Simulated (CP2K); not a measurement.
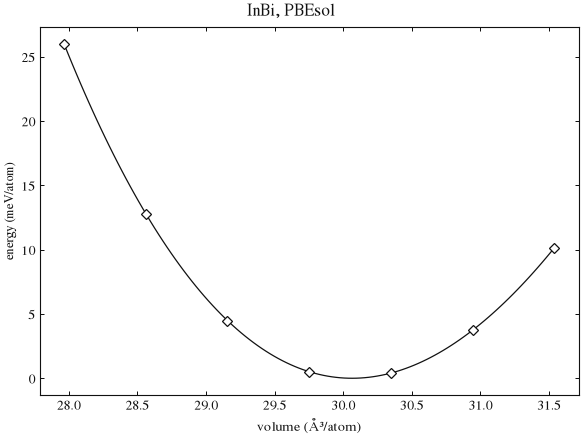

The figure shows the energy against volume for InBi, space group P4/nmm (No. 129).

Cell as given: a = 4.959 Å, b = 4.959 Å, c = 4.840 Å, α = 90.00°, β = 90.00°, γ = 90.00°; 4 atoms.

Calculation (CP2K 2026.2): DFT in Gaussian orbitals with a plane-wave density, no spin polarisation; energies at scaled volumes of the given cell, shape and fractions fixed, counted from the fit's minimum, third-order Birch-Murnaghan fit. Level: PBEsol.

```json
{"setting": "k mesh", "value": "6×6×6"}
{"setting": "occupations", "value": "Fermi–Dirac"}
{"setting": "smearing width", "value": "0.05 eV"}
{"setting": "potentials", "value": "GTH PBE with UZH TZVP basis"}
{"setting": "density cutoff", "value": "6123 eV"}
{"setting": "program settings", "value": "ngrids 4, basis sets Bi TZVP-MOLOPT-PBE-GTH-q5, basis sets In TZVP-MOLOPT-PBE-GTH-q13, cutoff ry 450 Ry, rel cutoff ry 60 Ry"}
```

Q: Give the fitted equation-of-state parameters.

A: A third-order Birch–Murnaghan fit gives V0 = 30.07 Å³/atom, B0 = 49.4 GPa and B′ = 4.8.

Keep in mind: spin-orbit coupling left out, heavy elements; shape and atomic fractions are frozen while scaling, which makes layered, chain and framework solids too stiff.

The PBEsol equation of state behind this (4 atoms in its input) took 3.1 min on 3 threads of Arm Neoverse V2. The host was shared with other jobs, which can slow a run.
